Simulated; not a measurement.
**MgI2 (P-3m1): V_I, q = −1**

Wanted: the geometry of V_I at charge −1 in MgI2 (P-3m1), and the states that it brings. We take a cell of 54 host atoms with 1 I taken out.

Method: plane-wave PAW DFT, PBEsol and PBEsol with spin-orbit coupling; relaxation and single points of a defect supercell at fixed charge in a uniform background.

### Step 1. Set-up

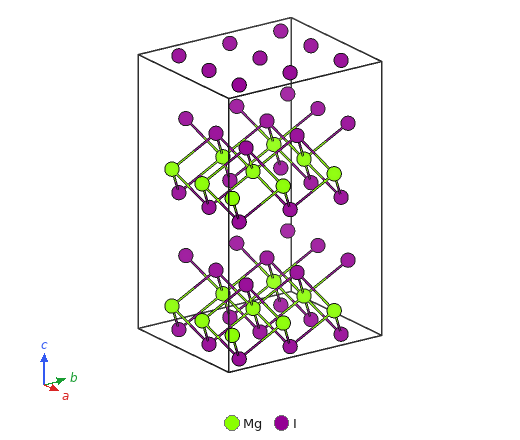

The cell as given, slightly off an axis (magnesium green, iodine purple). Bonds to atoms that aren't drawn are left out. Some periodic images of atoms are drawn too.

The cell holds 53 atoms: 18 Mg and 35 I. Cell: a = 12.389 Å, b = 12.389 Å, c = 14.051 Å, α = 90.0°, β = 90.0°, γ = 120.0°. It derives from MgI2 (space group P-3m1). Nearest the centre at fractional (0.556, 0.444, 0.381): Mg45 at 2.91 Å, Mg51 at 2.91 Å, Mg27 at 2.91 Å, I23 at 4.10 Å, I46 at 4.10 Å, I28 at 4.10 Å, I21 at 4.13 Å, I44 at 4.13 Å. The cell carries charge −1.

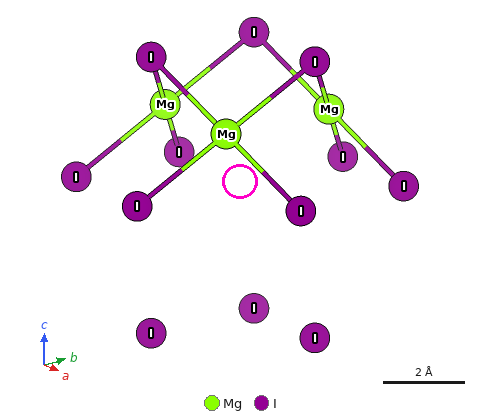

The atoms within 5 Å of the centre. A ring marks the centre wherever it is empty. Bonds to atoms that aren't drawn are left out.

Structure file:

```xyz
53
Lattice="12.3894 0.0000 0.0000 -6.1947 10.7295 0.0000 0.0000 0.0000 14.0514" Properties=species:S:1:pos:R:3 pbc="T T T"
Mg    0.0000    0.0000    0.0000
I     0.0000    2.3843    1.6689
I     2.0649    1.1922    5.3568
Mg    0.0000    0.0000    7.0257
I     0.0000    2.3843    8.6946
I     2.0649    1.1922   12.3824
Mg   -2.0649    3.5765    0.0000
I    -2.0649    5.9608    1.6689
I     0.0000    4.7687    5.3568
Mg   -2.0649    3.5765    7.0257
I    -2.0649    5.9608    8.6946
I     0.0000    4.7687   12.3824
Mg   -4.1298    7.1530    0.0000
I    -4.1298    9.5373    1.6689
I    -2.0649    8.3452    5.3568
Mg   -4.1298    7.1530    7.0257
I    -4.1298    9.5373    8.6946
I    -2.0649    8.3452   12.3824
Mg    4.1298    0.0000    0.0000
I     4.1298    2.3843    1.6689
I     6.1947    1.1922    5.3568
Mg    4.1298    0.0000    7.0257
I     4.1298    2.3843    8.6946
I     6.1947    1.1922   12.3824
Mg    2.0649    3.5765    0.0000
I     2.0649    5.9608    1.6689
Mg    2.0649    3.5765    7.0257
I     2.0649    5.9608    8.6946
I     4.1298    4.7687   12.3824
Mg    0.0000    7.1530    0.0000
I     0.0000    9.5373    1.6689
I     2.0649    8.3452    5.3568
Mg    0.0000    7.1530    7.0257
I     0.0000    9.5373    8.6946
I     2.0649    8.3452   12.3824
Mg    8.2596    0.0000    0.0000
I     8.2596    2.3843    1.6689
I    10.3245    1.1922    5.3568
Mg    8.2596    0.0000    7.0257
I     8.2596    2.3843    8.6946
I    10.3245    1.1922   12.3824
Mg    6.1947    3.5765    0.0000
I     6.1947    5.9608    1.6689
I     8.2596    4.7687    5.3568
Mg    6.1947    3.5765    7.0257
I     6.1947    5.9608    8.6946
I     8.2596    4.7687   12.3824
Mg    4.1298    7.1530    0.0000
I     4.1298    9.5373    1.6689
I     6.1947    8.3452    5.3568
Mg    4.1298    7.1530    7.0257
I     4.1298    9.5373    8.6946
I     6.1947    8.3452   12.3824
```

Known beforehand: the electronic dielectric constant, (4.46, 4.46, 3.81), and the static one, (8.67, 8.67, 4.48), computed on the host (DFPT, PBEsol).

The cell's shortest repeat is 12.4 Å.

### Step 2. Geometry, PBEsol

Each atom starts 0.05 Å or so off its site in a random direction: a symmetric start keeps its symmetry, and would miss off-centre moves and Jahn–Teller distortions. Forces are taken at one point at (¼, ¼, ¼). The cell holds 1 electron more than the neutral one, with a uniform background that keeps it neutral on the whole.

qm1.relax/input.yaml

```yaml
crystal:
  lattice:
    - [4.12978682, 3.0e-08, 0.0]
    - [-2.06489344, 3.57650028, 0.0]
    - [0.0, 0.0, 7.02568695]
  atoms:
    - { symbol: Mg, position: [0.0, 0.0, 0.0] }
    - { symbol: I, position: [0.333333, 0.666667, 0.237548] }
    - { symbol: I, position: [0.666667, 0.333333, 0.762452] }
  supercell: [3, 3, 2]
  defects: [{ vacancy: 26 }]
total_charge: -1
basis:
  ecutwfc: 420
  xc_grid: 2
hamiltonian:
  xc: pbesol
  pseudopotentials: { kind: paw, paw: { folder: soft_1 }, xc_functional: pbe }
kpoints:
  mp_grid: { grid: [1, 1, 1], shift: [0.25, 0.25, 0.25] }
scf:
  occupations: { method: fixed }
  max_iter: 100
output:
  forces: true
  charged_corrections:
    epsilon: [4.46, 4.46, 3.81]
    static_epsilon: [8.67, 8.67, 4.48]
    defect_position: [0.555556, 0.444444, 0.381227]
relax:
  f_tol: 0.02
  max_steps: 60
  random_displacement: { amplitude: 0.05, seed: 2009 }
checkpoint:
  write: "../qm1.relax.run"
  compress: false
  write_wavefunctions: true
  write_every: 100000
```

The run is started by

```console
$ dft run input.yaml --threads 5 --pin off --max-ram 65945MiB --backend cuda --events-out ev --progress --plain --runs-dir out
```

Numbers of over 12 decimals in the logs are rounded to 6 here.

The log of the run:

```text
[... repeated set-up lines and file paths are left out, and long positions are rounded to six places ...]
Engine: dft, x86_64-unknown-linux-gnu
Pseudopotentials: kind: paw
Pseudopotential: Mg, paw, valence charge 10, recommended cutoff 420 eV (normal), soft_1/Mg.paw
Pseudopotential: I, paw, valence charge 17, recommended cutoff 420 eV (normal), soft_1/I.paw
Functional definition: PBEsol
  exchange = pbesol_x
  correlation = pbesol_c
device memory: the entry about to start is reckoned to put 6.1 GiB on a device that reports 70.6 GiB free
GPU FFT provider: cuFFT
GPU libraries: cuBLAS 13.8.2, cuFFT 12.4.0, cuSOLVER 12.3.4
Crystal: 53 atoms, lattice volume = 1867.872 Å³
Basis set: ecut = 420 eV, 36557 PW (Γ), exchange–correlation on 180×180×192 points (8 copies of the dense FFT grid, shifted against one another)
Bands: 466, of which v1, the nominal top of the filled ones, is band 388 counted from 1 (387 counted from 0)
Symmetry: 1 space group operations
k-points: 1
Non-local potential: Mg, projectors of the file, l = 0: 3, l = 1: 2, l = 2: 1
Non-local potential: I, projectors of the file, l = 0: 2, l = 1: 2, l = 2: 2, l = 3: 1
PAW form: soft (Blöchl's): semilocal exchange-correlation on the pseudo side does not see the compensation charge
PAW frozen core: Mg, regenerated for the run's functional, and the local potential with it (the file was generated under x = pbe(κ = 0.804, μ = 0.219515), c = pbe(β = 0.066725))
PAW frozen core: I, regenerated for the run's functional, and the local potential with it (the file was generated under x = pbe(κ = 0.804, μ = 0.219515), c = pbe(β = 0.066725))
PAW one-centre angular grid: Mg, 110 points (default); XC on 64 Gauss nodes
PAW one-centre angular grid: I, 590 points (default); XC on 64 Gauss nodes
Initial density: superposition of atomic densities (chi_scale 0.1, normalization cell), built separately for each of the 2 bonded fragments (scf.initial_density.interfragment_charge_transfer: auto; true builds it for the cell as a whole; [...]
Initial wavefunctions: pseudopotential atomic-orbital guess
GPU buffer pool allocated for 777600 grid points (all kernels)
GPU transforms: local potential and band sums: pruned to the plane-wave sphere, on 81×81×96
Functional: x = pbesol(κ = 0.804, μ = 0.123457), c = pbesol(β = 0.046)
SCF iter   1: F=—  HF=-294618.010558 eV  |F-HF|=—  |Δ(HF+E_count)|=         —  Δρ=4.00e-2  dr2=7.73e1  ethr=3.10e-3  ⟨swp⟩=5.0  Hψ=1684  notcnv=0  defer=73
preconditioner: auto → Resta (q_TF=auto, 2.357 Å⁻¹)  ε∞=3.2  [insulator: Δε(μ)=0.761 eV  Ē_g=9.681 eV  n_scr=406 (ndim 8)  ℏωp=14.4 eV  f_vac=0.102  ε∞_Penn≈3.2]
SCF iter   2: F=—  HF=-294598.431182 eV  |F-HF|=—  |Δ(HF+E_count)|=    1.96e1  Δρ=1.55e-2  dr2=5.83e0  ethr=3.10e-3  ⟨swp⟩=4.0  Hψ=895  notcnv=0  defer=74
SCF iter   3: F=—  HF=-294597.516629 eV  |F-HF|=—  |Δ(HF+E_count)|=   9.15e-1  Δρ=5.39e-3  dr2=5.03e-1  ethr=7.52e-4  ⟨swp⟩=3.0  Hψ=591  notcnv=0  defer=76
SCF iter   4: F=—  HF=-294597.580215 eV  |F-HF|=—  |Δ(HF+E_count)|=   6.36e-2  Δρ=9.96e-4  dr2=3.99e-2  ethr=6.49e-5  ⟨swp⟩=3.0  Hψ=786  notcnv=0  defer=76
SCF iter   5: F=—  HF=-294597.582424 eV  |F-HF|=—  |Δ(HF+E_count)|=   2.21e-3  Δρ=3.45e-4  dr2=7.64e-3  ethr=5.15e-6  ⟨swp⟩=4.0  Hψ=773  notcnv=0  defer=76
SCF iter   6: F=—  HF=-294597.585470 eV  |F-HF|=—  |Δ(HF+E_count)|=   3.05e-3  Δρ=1.21e-4  dr2=6.24e-4  ethr=9.84e-7  ⟨swp⟩=2.0  Hψ=546  notcnv=0  defer=76
SCF iter   7: F=—  HF=-294597.586131 eV  |F-HF|=—  |Δ(HF+E_count)|=   6.61e-4  Δρ=5.49e-5  dr2=3.53e-4  ethr=8.04e-8  ⟨swp⟩=3.0  Hψ=767  notcnv=0  defer=76
SCF iter   8: F=—  HF=-294597.586204 eV  |F-HF|=—  |Δ(HF+E_count)|=   7.34e-5  Δρ=2.47e-5  dr2=5.94e-5  ethr=4.55e-8  ⟨swp⟩=3.0  Hψ=766  notcnv=0  defer=76
SCF iter   9: F=-294597.586222 eV  HF=-294597.586217 eV  |F-HF|=5.32e-6  |Δ(HF+E_count)|=   1.29e-5  Δρ=9.43e-6  dr2=4.42e-6  ethr=1.29e-9  ⟨swp⟩=6.0  Hψ=1396  notcnv=0
SCF 1 converged in 9 iterations: F = -294597.586222 eV  dr2 = 4.42e-6
  greatest PAW one-centre occupation: 1.000 electrons in one spin orbital (limit 2), on the Mg atom at site 32 (counted from 0), in its partial waves of l = 0
relax step   1: F+E_penalty+E_count = -294597.58622225 eV  Δ(F+E_penalty+E_count) = +0.000e0 eV  max|allowed force component| = 7.231e-1 eV/Å  Δτ_max = 0.0000 Å  (9 SCF iters, dr2 threshold 1.00e-5 eV, accepted)
[... the SCF cycles and remarks between the steps are left out from here to the last step ...]
relax step   2: F+E_penalty+E_count = -294598.28872200 eV  Δ(F+E_penalty+E_count) = -7.025e-1 eV  max|allowed force component| = 6.887e-1 eV/Å  Δτ_max = 0.1944 Å  (6 SCF iters, dr2 threshold 3.27e-5 eV, accepted)
relax step   3: F+E_penalty+E_count = -294598.65636495 eV  Δ(F+E_penalty+E_count) = -3.676e-1 eV  max|allowed force component| = 3.593e-1 eV/Å  Δτ_max = 0.1999 Å  (5 SCF iters, dr2 threshold 2.96e-5 eV, accepted)
relax step   4: F+E_penalty+E_count = -294598.73783423 eV  Δ(F+E_penalty+E_count) = -8.147e-2 eV  max|allowed force component| = 2.280e-1 eV/Å  Δτ_max = 0.0735 Å  (5 SCF iters, dr2 threshold 3.52e-5 eV, accepted)
relax step   5: F+E_penalty+E_count = -294598.76833540 eV  Δ(F+E_penalty+E_count) = -3.050e-2 eV  max|allowed force component| = 1.948e-1 eV/Å  Δτ_max = 0.1498 Å  (6 SCF iters, dr2 threshold 1.41e-5 eV, accepted)
relax step   6: F+E_penalty+E_count = -294598.78545111 eV  Δ(F+E_penalty+E_count) = -1.712e-2 eV  max|allowed force component| = 3.399e-2 eV/Å  Δτ_max = 0.0426 Å  (4 SCF iters, dr2 threshold 1.53e-5 eV, accepted)
relax step   7: F+E_penalty+E_count = -294598.78811247 eV  Δ(F+E_penalty+E_count) = -2.661e-3 eV  max|allowed force component| = 2.914e-2 eV/Å  Δτ_max = 0.0145 Å  (6 SCF iters, accepted)
SCF iter   1: F=—  HF=-294598.791642 eV  |F-HF|=—  |Δ(HF+E_count)|=         —  Δρ=1.29e-3  dr2=2.37e-2  ethr=2.38e-5  ⟨swp⟩=6.0  Hψ=964  notcnv=0  defer=76
SCF iter   2: F=—  HF=-294598.787325 eV  |F-HF|=—  |Δ(HF+E_count)|=   4.32e-3  Δρ=6.58e-4  dr2=4.69e-3  ethr=3.05e-6  ⟨swp⟩=2.0  Hψ=682  notcnv=0  defer=76
SCF iter   3: F=—  HF=-294598.787123 eV  |F-HF|=—  |Δ(HF+E_count)|=   2.02e-4  Δρ=8.58e-5  dr2=9.49e-5  ethr=6.05e-7  ⟨swp⟩=2.0  Hψ=767  notcnv=0  defer=76
SCF iter   4: F=—  HF=-294598.790086 eV  |F-HF|=—  |Δ(HF+E_count)|=   2.96e-3  Δρ=2.05e-5  dr2=1.05e-5  ethr=1.22e-8  ⟨swp⟩=3.0  Hψ=768  notcnv=0  defer=76
SCF iter   5: F=—  HF=-294598.790089 eV  |F-HF|=—  |Δ(HF+E_count)|=   2.79e-6  Δρ=6.63e-6  dr2=1.72e-6  ethr=1.35e-9  ⟨swp⟩=2.0  Hψ=765  notcnv=0  defer=76
SCF iter   6: F=-294598.790089 eV  HF=-294598.790089 eV  |F-HF|=8.52e-8  |Δ(HF+E_count)|=   2.61e-7  Δρ=1.64e-6  dr2=9.21e-8  ethr=1.29e-11  ⟨swp⟩=3.0  Hψ=1612  notcnv=0
SCF 8 converged in 6 iterations: F = -294598.790089 eV  dr2 = 9.21e-8
relax step   8: F+E_penalty+E_count = -294598.79008925 eV  Δ(F+E_penalty+E_count) = -1.977e-3 eV  max|allowed force component| = 1.400e-2 eV/Å  Δτ_max = 0.0423 Å  (6 SCF iters, accepted)
NSCF: frozen V_eff on 1 k-points
the band table was solved once a step of the walk had ended and its energy, with any forces and stress, was formed, with the checks that follow a solve (2698 applications of the Hamiltonian). They found nothing against the state; [...]
SCF converged after 6 iterations
Free energy (F): -294598.790089 eV
Harris-Foulkes:  -294598.790089 eV  (|F-HF|=8.52e-8)
Internal energy: -294598.790089 eV  (E = F + TS)
E sigma→0 (E₀):  -294598.790089 eV
Fermi energy:    6.231099 eV
--- Per-component energies (eV) ---
  E_band       = -20113.822835
  E_kinetic    = 6858.114388
  E_local      = -114180.716251  (includes V_loc(G=0)·N_el)
  E_nonlocal   = 7661.220385
  E_hartree    = 48197.524917
  E_xc         = -4231.306989
  E_vxc        = -4503.475133  (∫ρ·V_xc dr)
  E_paw        = -169886.427186  (= ΣΔE_a)
  E_vpaw       = -12343.937396  (= ΣTr[D̂ρ^β])
  E_aug_tail   = -0.089305  (compensation charges beyond the density's cutoff)
  E_ewald      = -69032.594325
  E_core_change = 15.484277  (= ΣΔE_core)
  E_smearing   = -0.000000  (= −TS)
  E_closure    = -0.000000  (closes the sum)
  E_deformation_potential = -10.966337  (in the stress; not in F)
  Σ components = -294598.790089   (vs F -294598.790089, Δ=0.00e0)
--- Forces (eV/Å), atoms counted from 1 ---
  atom   1  Mg     0.00108009    -0.00119244    -0.00120088
  atom   2  I     -0.00022727    -0.00026715     0.00155751
  atom   3  I      0.00317319     0.00295748    -0.00041153
  [... 17 atoms left out ...]
  atom  21  I     -0.00641927     0.00997853     0.00001109
  [... 1 atom left out ...]
  atom  23  I      0.00062703     0.00966619    -0.00447801
  [... 3 atoms left out ...]
  atom  27  Mg     0.00287572     0.00102506     0.00575070
  atom  28  I      0.01017144    -0.00670806    -0.00677163
  [... 15 atoms left out ...]
  atom  44  I     -0.01399974     0.00081909     0.00041484
  atom  45  Mg    -0.00594955     0.00025374    -0.01238556
  atom  46  I     -0.00932605    -0.00558603    -0.00586062
  [... 3 atoms left out ...]
  atom  50  I     -0.00117110    -0.00351605    -0.00002401
  atom  51  Mg     0.00202052    -0.00101996     0.00851875
  [... 2 atoms left out ...]
  max |Σ_I F_I| component: 3.26e-4 eV/Å
--- Charged-cell corrections in eV (Makov–Payne, q = -1.000 e, ε = [8.670, 8.670, 4.480]) ---
  F (periodic)     = -294598.790089  (uncorrected; the corrections below are reported, never added to it)
  E_corr1          = +0.214973  (monopole, q²α_M/2ε̄L, of the cell on which ε is isotropic)
  F Makov-Payne    = -294598.575116  (F + E_corr1; no measured alignment; for a localised charge, not one spread in a band: unchecked)
  no potential alignment in this run, which stands beside a crystal: run the host's input off dft write-host-input, and read the two finished runs by dft place-levels (neither reads a slab, a wire or a sheet, whose cell leaves a vacuum)
--- Band table (eV) ---
  k-point 0: bands = ["-70.5273", "-70.5271", "-70.5265", "-70.5237", [... 458 left out ...] "11.6591", "11.7046", "11.7458", "11.7704"]
--- Relaxed structure (8 steps of the walk, 8 accepted, 0 SCFs on fresh bases) ---
  F+E_penalty+E_count = -294598.79008925 eV   max|allowed force component| = 1.400e-2 eV/Å
  atoms:
    - { symbol: Mg, position: [0.000211, 0.001328, 0.000438] }
    - { symbol: I, position: [0.112032, 0.223133, 0.119666] }
    - { symbol: I, position: [0.227747, 0.116143, 0.381949] }
    [... 17 atoms left out ...]
    - { symbol: I, position: [0.555779, 0.117140, 0.382602] }
    [... 1 atom left out ...]
    - { symbol: I, position: [0.442822, 0.217378, 0.627024] }
    [... 3 atoms left out ...]
    - { symbol: Mg, position: [0.382189, 0.358595, 0.486809] }
    - { symbol: I, position: [0.442435, 0.559142, 0.627852] }
    [... 15 atoms left out ...]
    - { symbol: I, position: [0.883933, 0.445327, 0.382330] }
    - { symbol: Mg, position: [0.640542, 0.360222, 0.484540] }
    - { symbol: I, position: [0.783541, 0.558468, 0.626812] }
    [... 3 atoms left out ...]
    - { symbol: I, position: [0.884476, 0.773090, 0.381917] }
    - { symbol: Mg, position: [0.640381, 0.615557, 0.484799] }
    [... 2 atoms left out ...]
```

Wall time 11 s (1 × NVIDIA H100 80GB HBM3 with 5 threads of AMD EPYC 7R13 (Zen 3), shared host); peak memory 2 GiB.

Relaxation path:

| step | energy less that of the first step (eV) | largest force component (eV/Å) |
| --- | --- | --- |
| 1 | 0.0000 | 0.7231 |
| 2 | -0.7025 | 0.6887 |
| 3 | -1.0701 | 0.3593 |
| 4 | -1.1516 | 0.2280 |
| 5 | -1.1821 | 0.1948 |
| 6 | -1.1992 | 0.0340 |
| 7 | -1.2019 | 0.0291 |
| 8 | -1.2039 | 0.0140 |

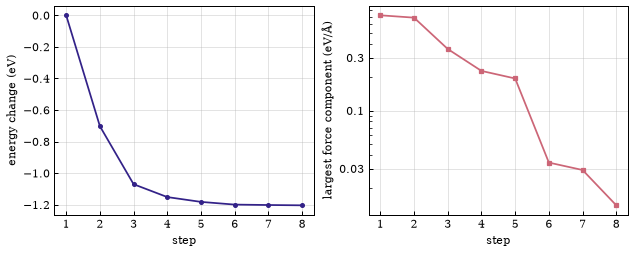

Energy and largest force along the relaxation.

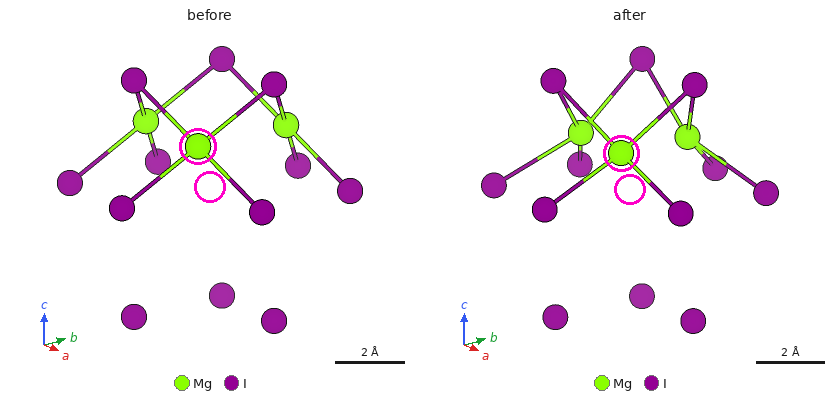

Before and after: the atoms that start within 5 Å of the centre. Mg45, which moves most, is ringed if it is among them. A ring with no atom in it marks the empty centre. Bonds to atoms that aren't drawn are left out.

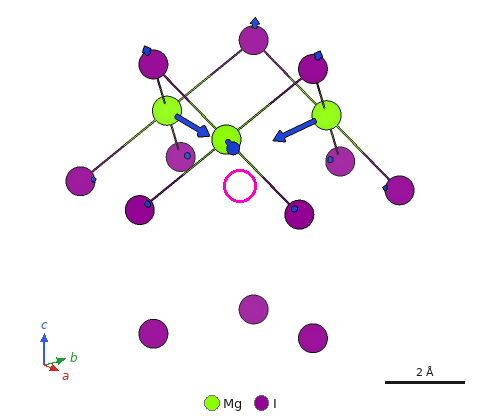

Displacements in the relaxation from the typed sites near the centre, exaggerated, the mean shift taken out; the longest in the cell stands for 0.61 Å. A ring marks the centre wherever it is empty. Bonds to atoms that aren't drawn are left out.

The atoms that moved most (Å, from the sites as typed, ahead of the random displacement, the mean shift of all atoms taken out):

| atom | dx | dy | dz | length |
| --- | --- | --- | --- | --- |
| Mg45 | -0.491 | 0.280 | -0.217 | 0.606 |
| Mg51 | -0.010 | -0.556 | -0.213 | 0.596 |
| Mg27 | 0.448 | 0.263 | -0.185 | 0.551 |
| I28 | -0.048 | 0.030 | 0.128 | 0.140 |
| I23 | 0.009 | -0.060 | 0.116 | 0.131 |
| I46 | 0.052 | 0.023 | 0.113 | 0.127 |
| I5 | 0.060 | 0.024 | -0.070 | 0.095 |
| I52 | 0.010 | -0.051 | -0.062 | 0.081 |

The largest force component ends at 0.0140 eV/Å, within the tolerance of 0.02 eV/Å. The energy fell by 1.20 eV, counted from the randomly displaced start.

Neighbours of the ideal centre at the end:

| atom | distance (Å) |
| --- | --- |
| Mg45 | 2.325 |
| Mg51 | 2.343 |
| Mg27 | 2.379 |
| I21 | 4.057 |
| I44 | 4.063 |
| I3 | 4.064 |
| I9 | 4.065 |
| I32 | 4.071 |
| I50 | 4.073 |

[end of part 1 of 2]

[Logs are printed without paths, hosts, clocks, repeated set-up lines and the standing remarks that a program may print on its own settings, such as how far it seeks lower states.]

[Hosts, paths, dates, database ids (printed as entryN), source tags and the programs' standing remarks are cut or masked in the printed files.]

[A defect's name tells the site on which it was built; relaxed atoms can leave that site.]

[For some hosts the program warned that the k-mesh of the response run may be too coarse for force constants and the static dielectric constant; such warnings are not shown here.]
